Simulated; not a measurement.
**ZrHO+ (quintet): B2PLYP, RPA-PBE over vertical gaps between states and displaced geometries, def2-SVP**

Aim: run ZrHO+ (quintet) with these functionals over vertical gaps between states and displaced geometries, and hold them against the top wave-function level at the same points.

Method: def2-SVP, all electrons in the functionals, frozen cores in the correlation of double hybrids and RPA; program: unnamed code, Gaussian basis.

To be run: B2PLYP, RPA-PBE, at charge 1, quintet; charge 1, triplet; charge 1, septet; displaced geometry v1; displaced geometry v2.

23 further runs of the same task are left out: 8 for a known fault of the program, 5 that didn't finish, 10 set aside as unsound or not needed.

### 1 What is computed

The geometry is a PBE0/def2-TZVP stationary point (not a proven minimum). No spin-orbit coupling is included. Elements past krypton take def2 core potentials.

3 atoms, charge 1, spin multiplicity 5.

Atoms are counted from 1 here; the program's logs count them from 0.

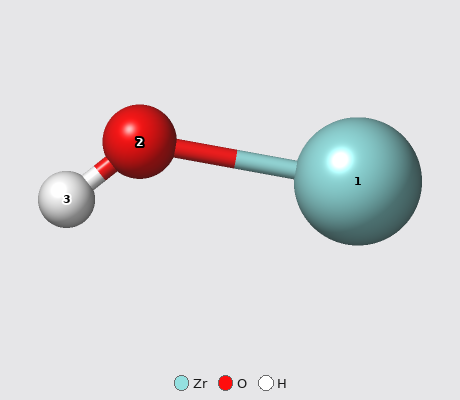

The geometry (zirconium light teal, oxygen red, hydrogen white); atoms are numbered from 1 in the order of the file.

No dispersion term is added.

The geometry shown and the zero of energy belong to the point charge 1, quintet. The yardstick, UCCSD(T), and other wave-function levels (R restricted, U unrestricted, valence and pair active spaces) come from earlier runs.

### 2 B2PLYP, charge 1, quintet

Contents of in.yaml:

```yaml
crystal:
  periodic: [false, false, false]
  atoms:
    - {symbol: Zr, position_ang: [0.000000, -0.167211, 1.782454]}
    - {symbol: O, position_ang: [0.000000, -0.269927, -0.551131]}
    - {symbol: H, position_ang: [0.000000, 0.437138, -1.231323]}
basis:
  gaussian: {orbitals: def2-SVP}
total_charge: 1
magnetization: {spin_polarized: true, initial_magnetization: 4}
hamiltonian: {xc: {name: B2PLYP}}
correlation: {electrons: outside_noble_gas}
```

On the command line:

```sh
$ dft run in.yaml --threads 1 --pin off --events-out ev --progress --plain --max-ram 2393MiB
```

Log:

```text
Functional definition: B2PLYP
  name "B2PLYP"
  cite "Grimme, J. Chem. Phys. 124, 034108 (2006) doi:10.1063/1.2148954"
  cite "Becke, Phys. Rev. A 38, 3098 (1988) doi:10.1103/PhysRevA.38.3098"
  cite "Lee, Yang & Parr, Phys. Rev. B 37, 785 (1988) doi:10.1103/PhysRevB.37.785"
  parameter a = 0.53
  parameter c = 0.27
  exchange = (1 - a)*b88_x + a*exact_x
  correlation = (1 - c)*lyp_c + c*(mp2_os + mp2_ss)
511 factors; integrals over basis functions are off by at most 7.6e-4 eV
mean field evaluation 1: about -3316.3272 eV, gradient 3.6e1 eV
mean field evaluation 2: about -3316.4019 eV, gradient 3.6e1 eV
mean field evaluation 4: about -3321.7590 eV, gradient 1.7e0 eV
mean field evaluation 8: about -3321.8276 eV, gradient 3.3e-1 eV
mean field evaluation 16: about -3322.0548 eV, gradient 1.1e0 eV
mean field evaluation 32: about -3322.2606 eV, gradient 1.8e0 eV
mean field evaluation 64: about -3322.2050 eV, gradient 3.8e-1 eV
mean field -3322.26497788 eV, -122.0909860251 hartree, gradient 4.9e-10 eV, S^2 6.004767; 6 other end points of the search recorded, 0 dependent functions left out
5 core orbitals not correlated: weight in the atoms' cores, before any rotation towards them, 0.987 or more for the frozen orbitals, at most 0.012 for the correlated occupied ones
reference -3322.26510808 eV, -122.0909908099 hartree; 7, 3 occupied and 38, 42 virtual orbitals, 511 factors
second order -5.35748448 eV of doubles, -0.00000000 eV of singles
Total energy: -3323.71162889 eV, -122.1441494691 hartree
```

It took 11 s on 1 thread of AMD EPYC 9R45, shared host.

From the report: ⟨S²⟩ of the determinant 6.005 (pure quintet: 6.00).

### 3 B2PLYP, charge 1, triplet

Edit in.yaml of step 2 so:

```diff
@@ -9,3 +9,3 @@
 total_charge: 1
-magnetization: {spin_polarized: true, initial_magnetization: 4}
+magnetization: {spin_polarized: true, initial_magnetization: 2}
 hamiltonian: {xc: {name: B2PLYP}}
```

The command is unchanged.

Log:

```text
Functional definition: B2PLYP
  name "B2PLYP"
  cite "Grimme, J. Chem. Phys. 124, 034108 (2006) doi:10.1063/1.2148954"
  cite "Becke, Phys. Rev. A 38, 3098 (1988) doi:10.1103/PhysRevA.38.3098"
  cite "Lee, Yang & Parr, Phys. Rev. B 37, 785 (1988) doi:10.1103/PhysRevB.37.785"
  parameter a = 0.53
  parameter c = 0.27
  exchange = (1 - a)*b88_x + a*exact_x
  correlation = (1 - c)*lyp_c + c*(mp2_os + mp2_ss)
511 factors; integrals over basis functions are off by at most 7.6e-4 eV
mean field evaluation 1: about -3303.3006 eV, gradient 6.7e1 eV
mean field evaluation 2: about -3303.3607 eV, gradient 6.7e1 eV
mean field evaluation 4: about -3313.5221 eV, gradient 3.7e1 eV
mean field evaluation 8: about -3323.0953 eV, gradient 1.1e0 eV
mean field evaluation 16: about -3323.8222 eV, gradient 1.3e-1 eV
mean field evaluation 32: about -3323.9515 eV, gradient 3.9e-1 eV
mean field evaluation 64: about -3323.9533 eV, gradient 2.4e-10 eV
mean field evaluation 96: about -3323.9533 eV, gradient 3.2e-5 eV
mean field evaluation 128: about -3238.2610 eV, gradient 5.1e1 eV
mean field -3323.95332604 eV, -122.1530316754 hartree, gradient 2.4e-10 eV, S^2 2.015243; 7 other end points of the search recorded, 0 dependent functions left out
5 core orbitals not correlated: weight in the atoms' cores, before any rotation towards them, 0.998 or more for the frozen orbitals, at most 0.002 for the correlated occupied ones
reference -3323.95346376 eV, -122.1530367367 hartree; 6, 4 occupied and 39, 41 virtual orbitals, 511 factors
second order -8.46523228 eV of doubles, -0.00000000 eV of singles
Total energy: -3326.23907648 eV, -122.2370314548 hartree
```

It took 27 s on 1 thread of AMD EPYC 9R45, shared host.

From the report: ⟨S²⟩ of the determinant 2.015 (pure triplet: 2.00).

From charge 1, quintet: -243.9 kJ/mol.

### 4 B2PLYP, charge 1, septet

Edit in.yaml of step 3 so:

```diff
@@ -9,3 +9,3 @@
 total_charge: 1
-magnetization: {spin_polarized: true, initial_magnetization: 2}
+magnetization: {spin_polarized: true, initial_magnetization: 6}
 hamiltonian: {xc: {name: B2PLYP}}
```

Launched as before.

Log:

```text
Functional definition: B2PLYP
  name "B2PLYP"
  cite "Grimme, J. Chem. Phys. 124, 034108 (2006) doi:10.1063/1.2148954"
  cite "Becke, Phys. Rev. A 38, 3098 (1988) doi:10.1103/PhysRevA.38.3098"
  cite "Lee, Yang & Parr, Phys. Rev. B 37, 785 (1988) doi:10.1103/PhysRevB.37.785"
  parameter a = 0.53
  parameter c = 0.27
  exchange = (1 - a)*b88_x + a*exact_x
  correlation = (1 - c)*lyp_c + c*(mp2_os + mp2_ss)
511 factors; integrals over basis functions are off by at most 7.6e-4 eV
mean field evaluation 1: about -3311.5160 eV, gradient 1.6e1 eV
mean field evaluation 2: about -3311.6165 eV, gradient 1.6e1 eV
mean field evaluation 4: about -3313.0222 eV, gradient 1.9e0 eV
mean field evaluation 8: about -3313.3649 eV, gradient 8.7e-1 eV
mean field evaluation 16: about -3313.6215 eV, gradient 6.3e-2 eV
mean field evaluation 32: about -3313.6220 eV, gradient 8.5e-4 eV
mean field evaluation 64: about -3313.6220 eV, gradient 2.1e-2 eV
mean field -3313.62202800 eV, -121.7733634753 hartree, gradient 1.1e-9 eV, S^2 12.006631; 6 other end points of the search recorded, 0 dependent functions left out
5 core orbitals not correlated, not the lowest: weight in the atoms' cores, before any rotation towards them, 0.900 or more for the frozen orbitals, at most 0.164 for the correlated occupied ones
reference -3313.62217706 eV, -121.7733689532 hartree; 8, 2 occupied and 37, 43 virtual orbitals, 511 factors
second order -4.32292452 eV of doubles, -0.00000000 eV of singles
Total energy: -3314.78936668 eV, -121.8162623806 hartree
```

Run time: 10 s. Hardware: 1 thread of AMD EPYC 9R45, shared host.

From the report: ⟨S²⟩ of the determinant 12.007 (pure septet: 12.00).

From charge 1, quintet: +860.9 kJ/mol.

### 5 B2PLYP, displaced geometry v1

Contents of in.yaml:

```yaml
crystal:
  periodic: [false, false, false]
  atoms:
    - {symbol: Zr, position_ang: [-0.015433, -0.176219, 1.804094]}
    - {symbol: O, position_ang: [-0.016266, -0.295078, -0.540644]}
    - {symbol: H, position_ang: [0.031698, 0.471297, -1.263450]}
basis:
  gaussian: {orbitals: def2-SVP}
total_charge: 1
magnetization: {spin_polarized: true, initial_magnetization: 4}
hamiltonian: {xc: {name: B2PLYP}}
correlation: {electrons: outside_noble_gas}
```

The command is unchanged.

Log:

```text
Functional definition: B2PLYP
  name "B2PLYP"
  cite "Grimme, J. Chem. Phys. 124, 034108 (2006) doi:10.1063/1.2148954"
  cite "Becke, Phys. Rev. A 38, 3098 (1988) doi:10.1103/PhysRevA.38.3098"
  cite "Lee, Yang & Parr, Phys. Rev. B 37, 785 (1988) doi:10.1103/PhysRevB.37.785"
  parameter a = 0.53
  parameter c = 0.27
  exchange = (1 - a)*b88_x + a*exact_x
  correlation = (1 - c)*lyp_c + c*(mp2_os + mp2_ss)
509 factors; integrals over basis functions are off by at most 1.7e-3 eV
mean field evaluation 1: about -3313.8702 eV, gradient 3.8e1 eV
mean field evaluation 2: about -3313.9395 eV, gradient 3.8e1 eV
mean field evaluation 4: about -3321.4538 eV, gradient 2.7e0 eV
mean field evaluation 8: about -3321.7109 eV, gradient 5.4e-1 eV
mean field evaluation 16: about -3322.1431 eV, gradient 5.9e-1 eV
mean field evaluation 32: about -3322.1489 eV, gradient 2.7e-2 eV
mean field evaluation 64: about -3322.1424 eV, gradient 6.7e-2 eV
mean field -3322.14333503 eV, -122.0865157325 hartree, gradient 4.7e-6 eV, S^2 6.005175; 6 other end points of the search recorded, 0 dependent functions left out
5 core orbitals not correlated: weight in the atoms' cores, before any rotation towards them, 0.989 or more for the frozen orbitals, at most 0.010 for the correlated occupied ones
reference -3322.14346535 eV, -122.0865205221 hartree; 7, 3 occupied and 38, 42 virtual orbitals, 509 factors
second order -5.45978865 eV of doubles, -0.00000000 eV of singles
Total energy: -3323.61760829 eV, -122.1406942757 hartree
```

Run time: 7.5 s. Hardware: 1 thread of AMD EPYC 9R45, shared host.

From the report: ⟨S²⟩ of the determinant 6.005 (pure quintet: 6.00).

From charge 1, quintet: +9.1 kJ/mol.

### 6 B2PLYP, displaced geometry v2

Contents of in.yaml:

```yaml
crystal:
  periodic: [false, false, false]
  atoms:
    - {symbol: Zr, position_ang: [0.084376, -0.161986, 1.777452]}
    - {symbol: O, position_ang: [-0.080498, -0.256328, -0.544540]}
    - {symbol: H, position_ang: [-0.003878, 0.418313, -1.232912]}
basis:
  gaussian: {orbitals: def2-SVP}
total_charge: 1
magnetization: {spin_polarized: true, initial_magnetization: 4}
hamiltonian: {xc: {name: B2PLYP}}
correlation: {electrons: outside_noble_gas}
```

Same command.

Log:

```text
Functional definition: B2PLYP
  name "B2PLYP"
  cite "Grimme, J. Chem. Phys. 124, 034108 (2006) doi:10.1063/1.2148954"
  cite "Becke, Phys. Rev. A 38, 3098 (1988) doi:10.1103/PhysRevA.38.3098"
  cite "Lee, Yang & Parr, Phys. Rev. B 37, 785 (1988) doi:10.1103/PhysRevB.37.785"
  parameter a = 0.53
  parameter c = 0.27
  exchange = (1 - a)*b88_x + a*exact_x
  correlation = (1 - c)*lyp_c + c*(mp2_os + mp2_ss)
511 factors; integrals over basis functions are off by at most 7.0e-4 eV
mean field evaluation 1: about -3316.4056 eV, gradient 3.6e1 eV
mean field evaluation 2: about -3316.4809 eV, gradient 3.6e1 eV
mean field evaluation 4: about -3321.7575 eV, gradient 1.6e0 eV
mean field evaluation 8: about -3321.8233 eV, gradient 3.2e-1 eV
mean field evaluation 16: about -3322.0482 eV, gradient 1.1e0 eV
mean field evaluation 32: about -3322.2617 eV, gradient 7.5e-2 eV
mean field evaluation 64: about -3322.2096 eV, gradient 3.5e-1 eV
mean field -3322.26234349 eV, -122.0908892128 hartree, gradient 5.1e-10 eV, S^2 6.004707; 6 other end points of the search recorded, 0 dependent functions left out
5 core orbitals not correlated: weight in the atoms' cores, before any rotation towards them, 0.986 or more for the frozen orbitals, at most 0.013 for the correlated occupied ones
reference -3322.26247350 eV, -122.0908939906 hartree; 7, 3 occupied and 38, 42 virtual orbitals, 511 factors
second order -5.33693280 eV of doubles, -0.00000000 eV of singles
Total energy: -3323.70344535 eV, -122.1438487296 hartree
```

Wall time 12 s (1 thread of AMD EPYC 9R45, shared host).

From the report: ⟨S²⟩ of the determinant 6.005 (pure quintet: 6.00).

From charge 1, quintet: +0.8 kJ/mol.

### 7 RPA-PBE, charge 1, quintet

Contents of in.yaml:

```yaml
crystal:
  periodic: [false, false, false]
  atoms:
    - {symbol: Zr, position_ang: [0.000000, -0.167211, 1.782454]}
    - {symbol: O, position_ang: [0.000000, -0.269927, -0.551131]}
    - {symbol: H, position_ang: [0.000000, 0.437138, -1.231323]}
basis:
  gaussian: {orbitals: def2-SVP}
total_charge: 1
magnetization: {spin_polarized: true, initial_magnetization: 4}
hamiltonian: {xc: {name: PBE}}
correlation: {method: rpa, electrons: outside_noble_gas}
```

The command is unchanged.

Log:

```text
Functional definition: PBE
  name "PBE"
  cite "Perdew, Burke & Ernzerhof, Phys. Rev. Lett. 77, 3865 (1996) doi:10.1103/PhysRevLett.77.3865"
  parent pbe
  parameter kappa = 0.804
  parameter beta = 0.06672455060314922
  exchange = pbe_x(kappa = kappa, mu = beta*pi^2/3)
  correlation = pbe_c(beta = beta)
511 factors; integrals over basis functions are off by at most 7.6e-4 eV
mean field evaluation 1: about -3316.6464 eV, gradient 4.8e1 eV
mean field evaluation 2: about -3316.6360 eV, gradient 4.8e1 eV
mean field evaluation 4: about -3320.7182 eV, gradient 2.5e1 eV
mean field evaluation 8: about -3327.4410 eV, gradient 5.9e-1 eV
mean field evaluation 16: about -3327.4383 eV, gradient 2.3e-4 eV
mean field evaluation 32: about -3327.5433 eV, gradient 7.2e-2 eV
mean field evaluation 64: about -3327.4383 eV, gradient 2.1e-6 eV
mean field evaluation 96: about -3327.3707 eV, gradient 2.6e0 eV
mean field evaluation 128: about -3327.4797 eV, gradient 1.9e-1 eV
mean field evaluation 160: about -3327.5448 eV, gradient 9.1e-2 eV
mean field evaluation 192: about -3327.5019 eV, gradient 4.8e-1 eV
mean field evaluation 224: about -3326.0255 eV, gradient 5.6e0 eV
mean field evaluation 256: about -3327.4568 eV, gradient 1.1e0 eV
mean field evaluation 288: about -3326.9249 eV, gradient 5.7e-1 eV
mean field evaluation 320: about -3327.5414 eV, gradient 9.0e-2 eV
mean field evaluation 352: about -3327.5439 eV, gradient 1.9e-2 eV
mean field evaluation 384: about -3277.6347 eV, gradient 3.8e1 eV
mean field -3327.54419764 eV, -122.2849937728 hartree, gradient 3.7e-10 eV, S^2 6.002128; 18 other end points of the search recorded, 0 dependent functions left out
5 core orbitals not correlated: weight in the atoms' cores, before any rotation towards them, 0.995 or more for the frozen orbitals, at most 0.005 for the correlated occupied ones
reference -3308.37939842 eV, -121.5807003919 hartree; 7, 3 occupied and 38, 42 virtual orbitals, 511 factors
Total energy: -3317.06033971 eV, -121.8997191000 hartree
```

Run time: 37 s. Hardware: 1 thread of AMD EPYC 9R45, shared host.

From the report: ⟨S²⟩ of the determinant 6.002 (pure quintet: 6.00).

[end of part 1 of 2]
